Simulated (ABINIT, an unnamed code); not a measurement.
# ZnS (F-43m): elastic constants by linear response, part 2 of 3

Wanted: the second derivatives of the energy of ZnS (F-43m) by strain, field and displacement.

ABINIT 10.8.3; DFT LDA, scalar-relativistic, plane waves, PseudoDojo norm-conserving pseudopotentials.

So far. Step 3 (Relaxing the cell and atoms): The volume changes by -5.9 % in this run and stands -5.9 % from the first cell. The relaxed cell has a = 5.295 Å (conventional setting).

The database entry behind the starting cell differs from later determinations by our own check (about 0.1 % short), so it need not match the best structure at ambient conditions.

**6. Zone-centre response**

The derivative of the wavefunctions by k comes first, since the response to a field is built on it; then the field and the displacements that symmetry doesn't supply are solved at q = 0. Strain perturbations add the elastic and piezoelectric tensors.

It reads the wavefunctions written in step 4.

The input, dfpt_gamma.abi:

```
ndtset 2

# common to the responses
getwfk_filepath "gso_WFK"
kptopt 2
nqpt 1
qpt 0.0 0.0 0.0
asr 0
chneut 0

# d/dk
rfelfd1 2
rfdir1 1 1 1
iscf1 -3
tolwfr1 1.0d-20

# displacements, field, strain
rfphon2 1
rfatpol2 1 2
rfdir2 1 1 1
rfelfd2 3
getddk2 1
rfstrs2 3
tolvrs2 1.0d-10
prtwf2 0

# basis, mesh and filling
ecut 51.0
ecutsm 3.0
ngkpt 8 8 8
nshiftk 4
shiftk 
    0.5 0.5 0.5
    0.5 0.0 0.0
    0.0 0.5 0.0
    0.0 0.0 0.5
istwfk *1
occopt 1
nband 13
nstep 100
diemac 9.0
prtebands 0
prtgsr 0
useylm 1

# cell and atoms
acell 3*1.0 Angstrom
rprim 
    -2.647584895 0.0 2.647584895
    0.0 2.647584895 2.647584895
    -2.647584895 2.647584895 0.0
ntypat 2
znucl 30 16
natom 2
typat 1 2
xred 
    0.25 0.25 0.25
    0.0 0.0 0.0
pp_dirpath "./pseudo"
pseudos "Zn.upf, S.upf"
```

Launch:

```
$ OMP_NUM_THREADS=1 mpirun -n 8 abinit dfpt_gamma.abi > dfpt_gamma.log
```

Numbers of over 12 decimals in the logs are rounded to 6 here.

dfpt_gamma.abo, the main output file:

```text
[banners, grids, parts of the stress and lines that vanish by symmetry left out]
- input  file    -> dfpt_gamma.abi
- output file    -> dfpt_gamma.abo
- root for input  files -> dfpt_gammai
[...]
DATASET    1 : space group F-4 3 m (#216); Bravais cF (face-center cubic)
[...]
nfft =      110592          nkpt =        1024
[...]
DATASET    2 : space group F-4 3 m (#216); Bravais cF (face-center cubic)
[...]
nfft =      110592          nkpt =        1024
[...]
== DATASET  1 ==================================================================
[...]
cutoff_energies: {ecut:  51.0, pawecutdg:  -1.0, }
[...]
- 16.00000   6.00000  180309                  znucl, zion, pspdat
[...]
Perturbation : derivative vs k along direction   1
[...]
-ETOT  1  -36.104490055970     -3.610E+01 4.797E+00 0.000E+00
 ETOT  2  -36.256473132175     -1.520E-01 7.916E-02 0.000E+00
 ETOT  3  -36.259824735604     -3.352E-03 7.995E-03 0.000E+00
 ETOT  4  -36.259965760750     -1.410E-04 8.905E-04 0.000E+00
 ETOT  5  -36.259975047056     -9.286E-06 7.475E-05 0.000E+00
[...]
At SCF step   24   max residual=  9.99E-21 < tolwfr=  1.00E-20 =>converged.
[...]
Perturbation : derivative vs k along direction   2
[...]
-ETOT  1  -36.104490055562     -3.610E+01 4.797E+00 0.000E+00
[...]
At SCF step   24   max residual=  9.99E-21 < tolwfr=  1.00E-20 =>converged.
[...]
Perturbation : derivative vs k along direction   3
[...]
-ETOT  1  -36.104490055155     -3.610E+01 4.797E+00 0.000E+00
[...]
At SCF step   24   max residual=  9.99E-21 < tolwfr=  1.00E-20 =>converged.
[...]
1        1       0.9569952156   -0.0000000000
     1        2      -0.4784976078    0.0000000000
     1        3      -0.4784976078    0.0000000000
     2        1      -0.4784976078    0.0000000000
     2        2       0.9569952156   -0.0000000000
     2        3       0.4784976078   -0.0000000000
     3        1      -0.4784976078    0.0000000000
     3        2       0.4784976078   -0.0000000000
     3        3       0.9569952156   -0.0000000000
[...]
== DATASET  2 ==================================================================
[...]
cutoff_energies: {ecut:  51.0, pawecutdg:  -1.0, }
[...]
Perturbation : displacement of atom   1   along direction   1
[...]
-ETOT  1   29.523659765835     -2.611E+04 2.367E+01 6.187E+03
[...]
At SCF step   14       vres2   =  1.01E-11 < tolvrs=  1.00E-10 =>converged.
[...]
Perturbation : displacement of atom   2   along direction   1
[...]
-ETOT  1   4.328159     -3.464E+02 3.258E+00 1.711E+03
[...]
At SCF step   12       vres2   =  5.84E-12 < tolvrs=  1.00E-10 =>converged.
[...]
Perturbation : homogeneous electric field along direction   1
[...]
-ETOT  1  -112.75952950078     -1.128E+02 1.627E+01 6.047E+04
[...]
At SCF step   13       vres2   =  9.22E-12 < tolvrs=  1.00E-10 =>converged.
[...]
-ETOT  1   92.913744041252     -1.604E+02 1.812E+02 2.490E+05
[...]
At SCF step   13       vres2   =  1.59E-11 < tolvrs=  1.00E-10 =>converged.
[...]
-ETOT  1   92.916206697360     -1.604E+02 1.812E+02 2.490E+05
[...]
-ETOT  1   92.916713290096     -1.604E+02 1.812E+02 2.490E+05
[...]
-ETOT  1   7.180391     -1.333E+02 1.974E+01 3.525E+04
[...]
-ETOT  1   7.179945     -1.333E+02 1.974E+01 3.525E+04
[...]
At SCF step   11       vres2   =  8.04E-12 < tolvrs=  1.00E-10 =>converged.
[...]
-ETOT  1   7.179467     -1.333E+02 1.974E+01 3.525E+04
[...]
ETOT 10  0.691678     -6.946E-11 5.405E-10 2.843E-09
 ETOT 11  0.691678     -9.237E-12 3.852E-11 7.977E-12
 At SCF step   11       vres2   =  7.98E-12 < tolvrs=  1.00E-10 =>converged.
[...]
Dielectric tensor, in cartesian coordinates,
[...]
1    4   1    4         6.2130359835        -0.0000000000
   1    4   2    4        -0.0000000000        -0.0000000000
   1    4   3    4        -0.0000000000        -0.0000000000
   2    4   1    4        -0.0000000000        -0.0000000000
   2    4   2    4         6.2130359835        -0.0000000000
   2    4   3    4         0.0000000000        -0.0000000000
   3    4   1    4        -0.0000000000        -0.0000000000
   3    4   2    4        -0.0000000000        -0.0000000000
   3    4   3    4         6.2130359835        -0.0000000000
  Effective charges, in cartesian coordinates,
[...]
1    1   1    4         1.9056799657         0.0000000000
   2    1   1    4        -0.0000000000         0.0000000000
   3    1   1    4         0.0000000000         0.0000000000
   1    2   1    4        -1.9056567848         0.0000000000
   2    2   1    4         0.0000000000         0.0000000000
[...]
Effective charges, in cartesian coordinates,
[...]
Rigid-atom elastic tensor , in cartesian coordinates,
[...]
Rigid-atom proper piezoelectric tensor, in cartesian coordinates,
[...]
2    4   2    6        -0.0118340103         0.0000000000
   2    4   3    6         0.0000000000         0.0000000000
   3    4   1    5         0.0000000000         0.0000000000
   3    4   2    5        -0.0000000000         0.0000000000
   3    4   3    5        -0.0000000000         0.0000000000
   3    4   1    6         0.0000000000         0.0000000000
   3    4   2    6         0.0000000000         0.0000000000
   3    4   3    6        -0.0118340103         0.0000000000
  Phonon wavevector (reduced coordinates) :  0.00000  0.00000  0.00000
 Phonon energies in Hartree :
[...]
Phonon frequencies in cm-1    :
-  3.277608E+00  3.277608E+00  3.277608E+00  2.918620E+02  2.918620E+02
-  2.918620E+02
  Phonon at Gamma, with non-analyticity in the
[...]
Phonon energies in Hartree :
[...]
Phonon frequencies in cm-1    :
-  3.277608E+00  3.277608E+00  3.277635E+00  2.918620E+02  2.918620E+02
-  3.481356E+02
  Phonon at Gamma, with non-analyticity in the
[...]
Phonon energies in Hartree :
[...]
Phonon frequencies in cm-1    :
-  3.277608E+00  3.277608E+00  3.277635E+00  2.918620E+02  2.918620E+02
-  3.481356E+02
  Phonon at Gamma, with non-analyticity in the
[...]
Phonon energies in Hartree :
[...]
Phonon frequencies in cm-1    :
-  3.277608E+00  3.277608E+00  3.277635E+00  2.918620E+02  2.918620E+02
-  3.481356E+02
[...]
fcart2     0.0000000000E+00  0.0000000000E+00  0.0000000000E+00
           strten2     0.0000000000E+00  0.0000000000E+00  0.0000000000E+00
================================================================================
```

This step gave:

```yaml
miss_of_the_charge_sum_rule: 2.32e-5 e
largest_acoustic_frequency_at_the_zone_centre_before_the_sum_rule: 3.28 cm⁻¹
highest_optical_zone_centre_mode_no_lo_to_term: 291.9 cm⁻¹
lowest_optical_zone_centre_mode: 291.9 cm⁻¹
mean_high_frequency_dielectric_constant: 6.213
largest_born_charge_in_size_third_of_the_trace: 1.906 e
```

Born charge (rows field, columns displacement), before the sum rule (e), principal values of the symmetric part by kind of site:

| atom | atoms with these values | low | middle | high | mean |
| --- | --- | --- | --- | --- | --- |
| Zn1 | 1 | 1.91 | 1.91 | 1.91 | 1.91 |
| S2 | 1 | -1.91 | -1.91 | -1.91 | -1.91 |

In full for Zn1:

```
1.91 0.00 0.00
0.00 1.91 0.00
0.00 0.00 1.91
```

High-frequency dielectric tensor:

```
6.21 0.00 0.00
0.00 6.21 0.00
0.00 0.00 6.21
```

The acoustic modes at Γ come out as far as 3.3 cm⁻¹ from zero, where they should vanish, a small numerical error; the Born charges miss their sum rule by 2.3e-5 e, which is good.

**7. Zone-centre analysis**

anaddb reads the merged derivatives, imposes the acoustic sum rule and charge neutrality, and adds the LO-TO term along chosen directions. Relaxed-ion constants follow from the clamped ones, the internal strain and the force constants.

The input, anaddb.abi:

```
ddb_filepath "gamma_DDB"
output_file "anaddb.abo"
outdata_prefix "anaddb"
asr 1
chneut 1
enunit 2
eivec 1
nph1l 1
qph1l 0.0 0.0 0.0 1.0
dieflag 3
nph2l 3
qph2l 
    1.0 0.0 0.0 0.0
    0.0 0.0 1.0 0.0
    1.0 1.0 1.0 0.0
elaflag 3
instrflag 1
piezoflag 3
```

The input, mrgddb.in:

```
gamma_DDB
merged
2
dfpt_gammao_DS2_DDB
gso_DDB
```

Launch:

```
$ mrgddb < mrgddb.in > mrgddb.log
$ OMP_NUM_THREADS=1 anaddb anaddb.abi > anaddb.log
```

anaddb.abo, the main output file:

```text
[banners, grids, parts of the stress and lines that vanish by symmetry left out]
-outvars_anaddb: echo values of input variables ----------------------

 Flags :
[...]
Dielectric Tensor and Effective Charges
[...]
Effective charge tensors after
[...]
Phonon wavevector (reduced coordinates) :  0.00000  0.00000  0.00000
 Phonon energies in Hartree :
[...]
Phonon energies in meV     :
-  0.000000E+00  0.000000E+00  0.000000E+00  3.618515E+01  3.618515E+01
-  3.618515E+01
 Phonon frequencies in cm-1    :
-  0.000000E+00  0.000000E+00  0.000000E+00  2.918530E+02  2.918530E+02
-  2.918530E+02
 Phonon frequencies in Thz     :
-  0.000000E+00  0.000000E+00  0.000000E+00  8.749531E+00  8.749531E+00
-  8.749531E+00
 Phonon energies in Kelvin  :
-  0.000000E+00  0.000000E+00  0.000000E+00  4.199113E+02  4.199113E+02
-  4.199113E+02
[...]
-  1  0.00000000E+00  0.00000000E+00  2.37255169E-03
-     0.00000000E+00  0.00000000E+00  0.00000000E+00
-  2  0.00000000E+00  0.00000000E+00  2.37255127E-03
-     0.00000000E+00  0.00000000E+00  0.00000000E+00
[...]
-  1  0.00000000E+00 -2.37255169E-03  0.00000000E+00
-     0.00000000E+00  0.00000000E+00  0.00000000E+00
-  2  0.00000000E+00 -2.37255127E-03  0.00000000E+00
-     0.00000000E+00  0.00000000E+00  0.00000000E+00
[...]
-  1  2.37255169E-03  0.00000000E+00  0.00000000E+00
-     0.00000000E+00  0.00000000E+00  0.00000000E+00
-  2  2.37255127E-03  0.00000000E+00  0.00000000E+00
-     0.00000000E+00  0.00000000E+00  0.00000000E+00
[...]
-  1  0.00000000E+00  0.00000000E+00  1.66143109E-03
-     0.00000000E+00  0.00000000E+00  0.00000000E+00
-  2  0.00000000E+00  0.00000000E+00 -3.38804334E-03
-     0.00000000E+00  0.00000000E+00  0.00000000E+00
[...]
-  1  0.00000000E+00  1.66143108E-03  0.00000000E+00
-     0.00000000E+00  0.00000000E+00  0.00000000E+00
-  2 -1.47755611E-07 -3.38804334E-03  0.00000000E+00
-     0.00000000E+00  0.00000000E+00  0.00000000E+00
[...]
-  1  1.66143108E-03  0.00000000E+00  0.00000000E+00
-     0.00000000E+00  0.00000000E+00  0.00000000E+00
-  2 -3.38804334E-03  1.47756060E-07  0.00000000E+00
-     0.00000000E+00  0.00000000E+00  0.00000000E+00
[...]
-     1          0.000000     0.000000     0.000000     0.000000
-     2          0.000000    -0.000000     0.000000     0.000000
-     3          0.000000     0.000000     0.000000     0.000000
-     4          0.000014     0.000063     2.550063     2.550063
-     5          0.000111     2.550063    -0.000063     2.550063
-     6          2.550063    -0.000111    -0.000014     2.550063
[...]
-   1     Real    0.0000E+00  0.0000E+00  0.0000E+00  0.0000E+00  0.0000E+00  0.0000E+00  0.0000E+00
[...]
-   2     Real    0.0000E+00  0.0000E+00  0.0000E+00  0.0000E+00  0.0000E+00  0.0000E+00  0.0000E+00
[...]
-   3     Real    0.0000E+00  0.0000E+00  0.0000E+00  0.0000E+00  0.0000E+00  0.0000E+00  0.0000E+00
[...]
-   4     Real    0.0000E+00  5.6871E-14  9.2595E-05  1.2267E-14  4.9498E-10  2.2948E-09  9.2595E-05
[...]
-   5     Real    1.7611E-13  9.2595E-05  5.6872E-14  4.0381E-09 -1.0008E-13 -2.2948E-09  9.2595E-05
[...]
-   6     Real    9.2595E-05  1.7611E-13  0.0000E+00 -4.0382E-09 -4.9488E-10  2.1582E-14  9.2595E-05
[...]
Phonon at Gamma, with non-analyticity in the
[...]
Phonon energies in Hartree :
[...]
Phonon energies in meV     :
-  0.000000E+00  0.000000E+00  0.000000E+00  3.618515E+01  3.618515E+01
-  4.316241E+01
 Phonon frequencies in cm-1    :
-  0.000000E+00  0.000000E+00  0.000000E+00  2.918530E+02  2.918530E+02
-  3.481283E+02
 Phonon frequencies in Thz     :
-  0.000000E+00  0.000000E+00  0.000000E+00  8.749531E+00  8.749531E+00
-  1.043662E+01
 Phonon energies in Kelvin  :
-  0.000000E+00  0.000000E+00  0.000000E+00  4.199113E+02  4.199113E+02
-  5.008789E+02
[...]
-  1  0.00000000E+00  0.00000000E+00  2.37255169E-03
-     0.00000000E+00  0.00000000E+00  0.00000000E+00
-  2  0.00000000E+00  0.00000000E+00  2.37255127E-03
-     0.00000000E+00  0.00000000E+00  0.00000000E+00
[...]
Phonon at Gamma, with non-analyticity in the
[...]
Phonon energies in Hartree :
[...]
Phonon energies in meV     :
-  0.000000E+00  0.000000E+00  0.000000E+00  3.618515E+01  3.618515E+01
-  4.316241E+01
 Phonon frequencies in cm-1    :
-  0.000000E+00  0.000000E+00  0.000000E+00  2.918530E+02  2.918530E+02
-  3.481283E+02
 Phonon frequencies in Thz     :
-  0.000000E+00  0.000000E+00  0.000000E+00  8.749531E+00  8.749531E+00
-  1.043662E+01
 Phonon energies in Kelvin  :
-  0.000000E+00  0.000000E+00  0.000000E+00  4.199113E+02  4.199113E+02
-  5.008789E+02
[...]
Phonon at Gamma, with non-analyticity in the
[...]
Phonon energies in Hartree :
[...]
Phonon energies in meV     :
-  0.000000E+00  0.000000E+00  0.000000E+00  3.618515E+01  3.618515E+01
-  4.316241E+01
 Phonon frequencies in cm-1    :
-  0.000000E+00  0.000000E+00  0.000000E+00  2.918530E+02  2.918530E+02
-  3.481283E+02
 Phonon frequencies in Thz     :
-  0.000000E+00  0.000000E+00  0.000000E+00  8.749531E+00  8.749531E+00
-  1.043662E+01
 Phonon energies in Kelvin  :
-  0.000000E+00  0.000000E+00  0.000000E+00  4.199113E+02  4.199113E+02
-  5.008789E+02
[...]
-  1  4.91602431E-07 -2.37255132E-03 -1.20512701E-06
-     0.00000000E+00  0.00000000E+00  0.00000000E+00
-  2  4.91560937E-07 -2.37255094E-03 -1.20516821E-06
-     0.00000000E+00  0.00000000E+00  0.00000000E+00
[...]
-  1  2.37255160E-03  4.91386940E-07  3.70689740E-07
-     0.00000000E+00  0.00000000E+00  0.00000000E+00
-  2  2.37255122E-03  4.91428263E-07  3.70731084E-07
-     0.00000000E+00  0.00000000E+00  0.00000000E+00
[...]
-  1  2.29291779E-04  1.04325980E-03 -1.27255158E-03
-     0.00000000E+00  0.00000000E+00  0.00000000E+00
-  2 -4.67579121E-04 -2.12744871E-03  2.59502783E-03
-     0.00000000E+00  0.00000000E+00  0.00000000E+00
[...]
-  1  1.33703432E-03 -8.67089668E-04 -4.69944656E-04
-     0.00000000E+00  0.00000000E+00  0.00000000E+00
-  2 -2.72652310E-03  1.76819695E-03  9.58326155E-04
-     0.00000000E+00  0.00000000E+00  0.00000000E+00
[...]
Direction                     Dielectric constant
[...]
Elastic Tensor (clamped ion) (unit:10^2GP):
[...]
Elastic Tensor (relaxed ion) (unit:10^2GP):
[...]
Calculation of the tensor related to piezoelectric effetc
[...]
Proper piezoelectric constants (clamped ion) (unit:c/m^2)
[...]
Increase cutoff energy or k-points sampling.
[...]
Proper piezoelectric constants (relaxed ion) (unit:c/m^2)
[...]
-0.00000000      0.14718995     -0.00000000
      0.00000000     -0.00000000      0.14718995
-
```

Numbers from this step:

- miss of the charge sum rule: 2.30e-5 e
- mean static dielectric constant: 8.84
- highest mode moved by the LO-TO term: 348.1 cm⁻¹

No LO-TO term; unit eigenvectors of the mass-weighted matrix, from anaddb's displacements. The modes at Γ (shares of kinetic energy by element, %):

| mode | frequency (cm⁻¹) | symmetry | Zn % | S % |
| --- | --- | --- | --- | --- |
| 1 | 0.0 | acoustic | 67 | 33 |
| 2 | 0.0 | acoustic | 67 | 33 |
| 3 | 0.0 | acoustic | 67 | 33 |
| 4 | 291.9 | T2 | 33 | 67 |
| 5 | 291.9 | T2 | 33 | 67 |
| 6 | 291.9 | T2 | 33 | 67 |

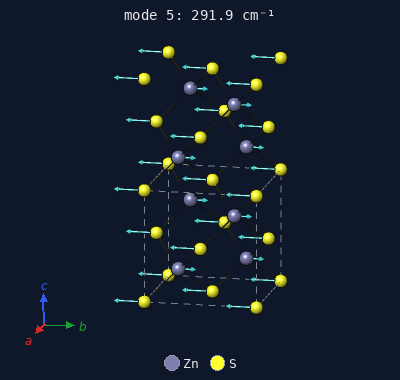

Displacement patterns of mode 5 at Γ; arrows are exaggerated. Bonds to atoms that aren't drawn are left out. 1×1×2 conventional cells are drawn. Some periodic images of atoms are drawn too.

Trace of the oscillator strength, degenerate modes summed. Infrared lines, with heights relative to the strongest:

| position (cm⁻¹) | lines merged | IR intensity, relative |
| --- | --- | --- |
| 292 | 3 | 100 |

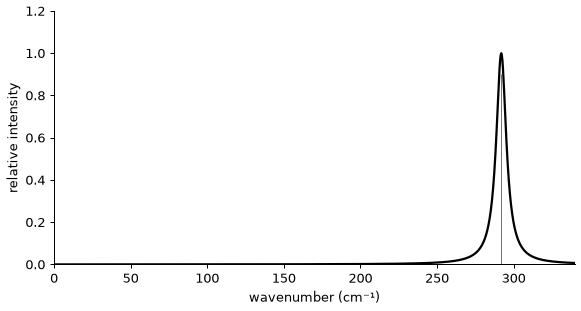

The infrared spectrum, broadened with Lorentzians of width 8 cm⁻¹; bars mark the lines.

Static dielectric tensor (ions relaxed, fixed cell):

```
8.84 0.00 0.00
0.00 8.84 0.00
0.00 0.00 8.84
```

C, clamped ions (GPa):

```
116.8  71.5  71.5   0.0   0.0   0.0
 71.5 116.8  71.5   0.0   0.0   0.0
 71.5  71.5 116.8   0.0   0.0   0.0
  0.0   0.0   0.0  81.2   0.0   0.0
  0.0   0.0   0.0   0.0  81.2   0.0
  0.0   0.0   0.0   0.0   0.0  81.2
```

C, relaxed ions (GPa):

```
116.8  71.5  71.5   0.0   0.0   0.0
 71.5 116.8  71.5   0.0   0.0   0.0
 71.5  71.5 116.8   0.0   0.0   0.0
  0.0   0.0   0.0  52.0   0.0   0.0
  0.0   0.0   0.0   0.0  52.0   0.0
  0.0   0.0   0.0   0.0   0.0  52.0
```

Piezoelectric e, clamped ions (C/m²). Tensor:

| field along | xx | yy | zz | yz | xz | xy |
| --- | --- | --- | --- | --- | --- | --- |
| x | 0 | 0 | 0 | -0.6771 | 0 | 0 |
| y | 0 | 0 | 0 | 0 | -0.6771 | 0 |
| z | 0 | 0 | 0 | 0 | 0 | -0.6771 |

Piezoelectric e, relaxed ions (C/m²). Tensor:

| field along | xx | yy | zz | yz | xz | xy |
| --- | --- | --- | --- | --- | --- | --- |
| x | 0 | 0 | 0 | 0.1472 | 0 | 0 |
| y | 0 | 0 | 0 | 0 | 0.1472 | 0 |
| z | 0 | 0 | 0 | 0 | 0 | 0.1472 |

The rule moves no optical mode by more than 0.1 cm⁻¹.

(Part 2 of 3 ends here.)

[Host names and launcher messages were left out of these logs when they were recorded.]

[Logs are printed without paths, hosts, clocks, repeated set-up lines and the standing remarks that a program may print on its own settings, such as how far it seeks lower states.]

[Hosts, paths, dates, database ids (printed as entryN), source tags and the programs' standing remarks are cut or masked in the printed files.]
